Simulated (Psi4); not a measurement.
# C2H4F2 (1,1-difluoroethane) at PBE/6-311+G(d,p)

Aim: the energy change on altering one bond length of C2H4F2 (1,1-difluoroethane) at PBE/6-311+G**, from 2 runs. 

The results are computed with Psi4 1.11.

**What was measured.**

NIST CCCBDB quotes, for the gas: dipole moment 2.27 D.

How close the calculation comes is told below.

### Step 1. The structure to begin with

The species is C2H4F2 (8 atoms), meant as a singlet with charge 0. SMILES: `CC(F)F`. Geometry: relaxed at PBE0-D4/def2-TZVP.

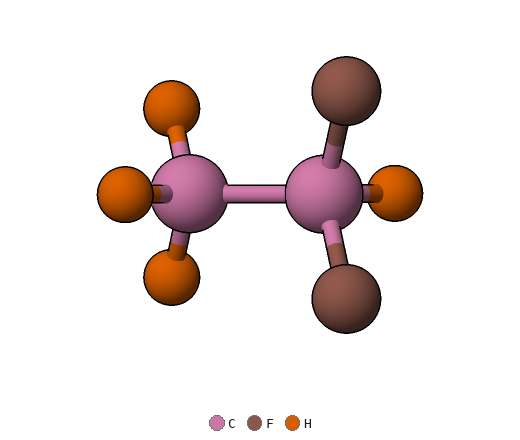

Viewed from a chosen angle; carbon pink, fluorine brown, hydrogen orange.

### Step 2. Energy and forces at PBE/6-311+G(d,p)

Input file job.json:

```json
{
  "schema_name": "qcschema_input",
  "schema_version": 1,
  "molecule": {
    "schema_name": "qcschema_molecule",
    "schema_version": 2,
    "symbols": ["C", "C", "F", "F", "H", "H", "H", "H"],
    "geometry": [0.0062361, 1.46945103, 0.04403062, -0.09826576, -1.3572013, -0.01549575, 1.74894153, -2.34968546, 1.47228562, 0.31785193, -2.21494799, -2.40354266, 1.85457722, 2.10118648, -0.61491688, -0.29706495, 2.14068175, 1.96871668, -1.45697884, 2.24990792, -1.1791891, -1.90125345, -2.14748477, 0.62266476],
    "molecular_charge": 0,
    "molecular_multiplicity": 1,
    "fix_symmetry": "c1",
    "fix_com": true,
    "fix_orientation": true
  },
  "driver": "gradient",
  "model": {
    "method": "pbe",
    "basis": "6-311+G**"
  },
  "keywords": {
    "puream": true,
    "e_convergence": 1e-09,
    "d_convergence": 1e-08,
    "scf_type": "pk",
    "dft_radial_points": 99,
    "dft_spherical_points": 590,
    "scf_properties": ["MULLIKEN_CHARGES", "MAYER_INDICES", "QUADRUPOLE"]
  }
}
```

Started as:

```
$ psi4 --qcschema job.json -n 1 --memory 1600MB
```

stdout:

```text
[...]
  Running in c1 symmetry.
[...]
  Nuclear repulsion =  132.710582025811732
[...]
  Multiplicity = 1
[...]
  Nalpha       = 17
  Nbeta        = 17
[...]
    Number of basis functions: 112
[...]
   @RKS iter   1:  -277.75359965311674   -7.71999e-02   7.71225e-03 ADIIS/DIIS
[...]
   @RKS iter  12:  -278.10108783743465   -4.77485e-12   5.31155e-09 DIIS
[...]
    Orbital Energies [Eh]
    ---------------------
    Doubly Occupied:
       1A    -24.260455     2A    -24.260420     3A    -10.038609
       4A     -9.893548     5A     -1.158192     6A     -1.099531
       7A     -0.711439     8A     -0.592241     9A     -0.502102
      10A     -0.497278    11A     -0.453769    12A     -0.388588
      13A     -0.375308    14A     -0.356522    15A     -0.352767
      16A     -0.336537    17A     -0.294033
[...]
  @RKS Final Energy:  -278.10108783743465
   => Energetics <=
    Nuclear Repulsion Energy =            132.7105820258117319
    One-Electron Energy =                -646.9397940435604824
    Two-Electron Energy =                 269.1170680584804131
    DFT Exchange-Correlation Energy =     -32.9889438781662818
    Empirical Dispersion Energy =           0.0000000000000000
    VV10 Nonlocal Energy =                  0.0000000000000000
    Total Energy =                       -278.1010878374346476
[...]
 Multipole Moments:
 ------------------------------------------------------------------------------------
     Multipole            Electronic (a.u.)      Nuclear  (a.u.)        Total (a.u.)
 ------------------------------------------------------------------------------------
 L = 1.  Multiply by 2.5417464519 to convert [e a0] to [Debye]
 Dipole X            :        -16.8176291           16.2482432           -0.5693859
 Dipole Y            :         36.7153471          -36.0639113            0.6514358
 Dipole Z            :          7.6458975           -7.4128287            0.2330688
 Magnitude           :                                                    0.8960413
 L = 2.  Multiply by 1.3450342976 to convert [e a0^2] to [Debye ang]
 Quadrupole XX       :        -55.2032815           37.7618635          -17.4414180
 Quadrupole XY       :         39.9094842          -38.4004758            1.5090085
[...]
  -Total Gradient:
     Atom            X                  Y                   Z
    ------   -----------------  -----------------  -----------------
       1        0.000407579908    -0.001387038823    -0.000256366685
       2        0.010269782309    -0.008782406571    -0.004044853306
       3       -0.013647877493     0.007857127014    -0.012036957823
       4       -0.002384677618     0.006787991005     0.018424562360
       5       -0.004870618613    -0.002084971256     0.001732432300
       6        0.000853874164    -0.002273673261    -0.005046192729
       7        0.003898595447    -0.002573130051     0.003164510769
       8        0.005449638036     0.002463247156    -0.001928127624
[...]
```

The result, in JSON:

```text
{
 "driver": "gradient",
 "model": {
  "method": "pbe",
  "basis": "6-311+G**"
 },
 "success": true,
 "return_result": [0.0004075799084196749, -0.0013870388226720418, -0.00025636668460464517, 0.010269782308885471, -0.008782406570811904, -0.004044853305559804, -0.013647877493249222, 0.00785712701422106, -0.012036957822889494, -0.0023846776183176766, 0.00678799100484348, 0.018424562360298824, -0.004870618613169397, -0.002084971256436377, 0.001732432300494649, 0.0008538741636393565, -0.0022736732614019872, -0.005046192729465826, 0.003898595447166725, -0.002573130050689987, 0.0031645107685281393, 0.005449638035782772, 0.002463247156373638, -0.0019281276241122497],
 "properties": {
  "calcinfo_nbasis": 112,
  "calcinfo_nmo": 112,
  "calcinfo_nalpha": 17,
  "calcinfo_nbeta": 17,
  "calcinfo_natom": 8,
  "nuclear_repulsion_energy": 132.71058202581173,
  "return_energy": -278.10108783743465,
  "return_gradient": [0.0004075799084196749, -0.0013870388226720418, -0.00025636668460464517, 0.010269782308885471, -0.008782406570811904, -0.004044853305559804, -0.013647877493249222, 0.00785712701422106, -0.012036957822889494, -0.0023846776183176766, 0.00678799100484348, 0.018424562360298824, -0.004870618613169397, -0.002084971256436377, 0.001732432300494649, 0.0008538741636393565, -0.0022736732614019872, -0.005046192729465826, 0.003898595447166725, -0.002573130050689987, 0.0031645107685281393, 0.005449638035782772, 0.002463247156373638, -0.0019281276241122497],
  "scf_one_electron_energy": -646.9397940435605,
  "scf_two_electron_energy": 269.1170680584804,
  "scf_xc_energy": -32.98894387816628,
  "scf_dipole_moment": [-0.5693858931088371, 0.6514357656715646, 0.23306884544829654],
  "scf_total_energy": -278.10108783743465,
  "scf_total_gradient": [0.0004075799084196749, -0.0013870388226720418, -0.00025636668460464517, 0.010269782308885471, -0.008782406570811904, -0.004044853305559804, -0.013647877493249222, 0.00785712701422106, -0.012036957822889494, -0.0023846776183176766, 0.00678799100484348, 0.018424562360298824, -0.004870618613169397, -0.002084971256436377, 0.001732432300494649, 0.0008538741636393565, -0.0022736732614019872, -0.005046192729465826, 0.003898595447166725, -0.002573130050689987, 0.0031645107685281393, 0.005449638035782772, 0.002463247156373638, -0.0019281276241122497],
  "scf_iterations": 12
 }
}
```

It took 32 s on 1 thread of Intel Xeon Platinum 8488C (Sapphire Rapids), shared host; peak memory 0.65 GiB.

### Step 3. The distorted shape

Input file run.py:

```python
import psi4

psi4.set_memory('1600 MB')
psi4.set_num_threads(1)
psi4.set_output_file('psi4.out', False)

geom = psi4.geometry("""
C      0.480309     0.986682    -0.145536
C      0.425009    -0.509118    -0.177036
F      1.402509    -1.034318     0.610264
F      0.645209    -0.963018    -1.440736
H      1.458409     1.320982    -0.494236
H      0.319809     1.341882     0.872964
H     -0.293991     1.399682    -0.792836
H     -1.006100    -1.136400     0.329500
symmetry c1
""")

psi4.set_options({
    'puream': True,
    'e_convergence': 1e-09,
    'd_convergence': 1e-08,
    'scf_type': 'pk',
    'dft_radial_points': 99,
    'dft_spherical_points': 590,
})

E, wfn = psi4.gradient('pbe/6-311+G**', molecule=geom, return_wfn=True)
psi4.oeprop(wfn, 'DIPOLE', 'LOWDIN_CHARGES', 'MULLIKEN_CHARGES', title='PBE')
print('gradient / Eh bohr^-1')
print(E.np.round(6))
print(f'energy = {wfn.energy():.10f} Eh')
```

Started as:

```
$ python run.py
```

psi4.out, cut to the lines that bear on the results:

```text
[...]
  Running in c1 symmetry.
[...]
  Nuclear repulsion =  130.551355021501649
[...]
  Multiplicity = 1
[...]
  Nalpha       = 17
  Nbeta        = 17
[...]
    Number of basis functions: 112
[...]
   @RKS iter   1:  -277.65473439043524   -1.02836e-01   7.95416e-03 ADIIS/DIIS
[...]
   @RKS iter  13:  -278.03608730403556   -4.54747e-13   2.43456e-09 DIIS
[...]
  @RKS Final Energy:  -278.03608730403556
   => Energetics <=
    Nuclear Repulsion Energy =            130.5513550215016494
    One-Electron Energy =                -642.3853575451186089
    Two-Electron Energy =                 266.6404091899615878
    DFT Exchange-Correlation Energy =     -32.8424939703801755
    Empirical Dispersion Energy =           0.0000000000000000
    VV10 Nonlocal Energy =                  0.0000000000000000
    Total Energy =                       -278.0360873040355614
[...]
  -Total Gradient:
     Atom            X                  Y                   Z
    ------   -----------------  -----------------  -----------------
       1        0.010143124042     0.001967422901    -0.003732680968
       2        0.052707987848     0.023120828942    -0.018604319799
       3        0.002499015016     0.005314975026    -0.004209741652
       4        0.004750786902     0.005094166018     0.001855112210
       5       -0.006147221214    -0.000611916184     0.002253352024
       6        0.000831033901    -0.001910920676    -0.004521179934
       7        0.003550228966    -0.002178389984     0.002803214023
       8       -0.068362530563    -0.030797948340     0.024166367537
[...]
 Multipole Moments:
 ------------------------------------------------------------------------------------
     Multipole            Electronic (a.u.)      Nuclear  (a.u.)        Total (a.u.)
[...]
  Mulliken Charges: (a.u.)
   Center  Symbol    Alpha    Beta     Spin     Total
       1     C     3.22064  3.22064  0.00000 -0.44128
       2     C     3.04789  3.04789  0.00000 -0.09579
       3     F     4.52675  4.52675  0.00000 -0.05350
       4     F     4.52680  4.52680  0.00000 -0.05359
       5     H     0.40710  0.40710  0.00000  0.18579
       6     H     0.40588  0.40588  0.00000  0.18824
       7     H     0.40587  0.40587  0.00000  0.18825
       8     H     0.45906  0.45906  0.00000  0.08188
   Total alpha = 17.00000, Total beta = 17.00000, Total charge = -0.00000
[...]
```

Standard output:

```text
gradient / Eh bohr^-1
[[ 0.010143  0.001967 -0.003733]
 [ 0.052708  0.023121 -0.018604]
 [ 0.002499  0.005315 -0.00421 ]
 [ 0.004751  0.005094  0.001855]
 [-0.006147 -0.000612  0.002253]
 [ 0.000831 -0.001911 -0.004521]
 [ 0.00355  -0.002178  0.002803]
 [-0.068363 -0.030798  0.024166]]
energy = -278.0360873040 Eh
```

Run time: 33 s. Hardware: 1 thread of Intel Xeon Platinum 8488C (Sapphire Rapids), shared host; peak memory 0.65 GiB.

### Step 4. What came out

Level: PBE/6-311+G**.

| quantity | value |
| --- | --- |
| first shape: total energy | -278.10109 Eh |
| first shape: dipole moment | 2.28 D |
| first shape: HOMO energy | -8.00 eV |
| first shape: LUMO energy | -0.19 eV |
| first shape: HOMO–LUMO gap | 7.81 eV |
| first shape: largest force on an atom | 1.019 eV/Å |
| distorted shape: total energy | -278.03609 Eh |
| distorted shape: dipole moment | 2.09 D |
| distorted shape: HOMO energy | -7.37 eV |
| distorted shape: LUMO energy | -1.73 eV |
| distorted shape: HOMO–LUMO gap | 5.64 eV |
| distorted shape: largest force on an atom | 4.051 eV/Å |
| energy change with the C2–H8 bond stretched from 1.095 to 1.643 Å | 1.769 eV |

What this shows: With the C2–H8 bond stretched from 1.095 to 1.643 Å the energy rises by 1.77 eV (41 kcal/mol). The first shape isn't relaxed at this level, so the change isn't measured from a minimum. The largest force (first shape) is 1.02 eV/Å: the shape isn't a stationary point for this species at this level. Mulliken charges (first shape) run from -0.45 on C1 to +0.19 on H5; in a basis this large or diffuse they mean little. The measured dipole moment is 2.27 D (NIST CCCBDB); the computed value is within 0.01 D. Mulliken charges (distorted shape) run from -0.44 on C1 to +0.19 on H7; in a basis this large or diffuse they mean little.
